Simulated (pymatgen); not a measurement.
# Li₃SbS₄ with part of its S replaced by O

Li₃SbS₄ (space group I4̄2m, No. 121); a = 5.628 Å and c = 10.943 Å (computed by DFT). Kinematic patterns for Cu Kα₁ radiation (1.5406 Å), with 5 %, 10 % and 50 % of the S atoms replaced at random by O. Each pattern is scaled to its strongest line.

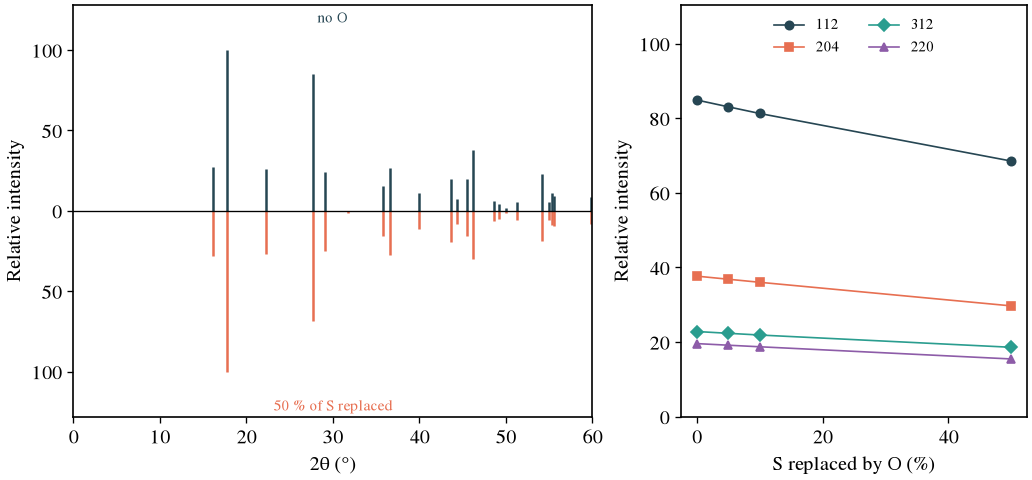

(112) at 27.70° changes most, from 85 % of the strongest line to 69 %. O has 8 electrons, S 16, so the site scatters X-rays less strongly, and lines in which it adds to or cancels the other atoms grow or fade. The cell was kept fixed, so the lines stay where they are; in a real solid solution the lattice constants would change too and shift them. The run says nothing on whether this crystal structure is the stable one.

Wall times of the underlying runs (pymatgen, X-ray powder pattern, Li3SbS4): 4 runs, 1.3 s each, on 1 thread of Arm Neoverse V2, shared host.
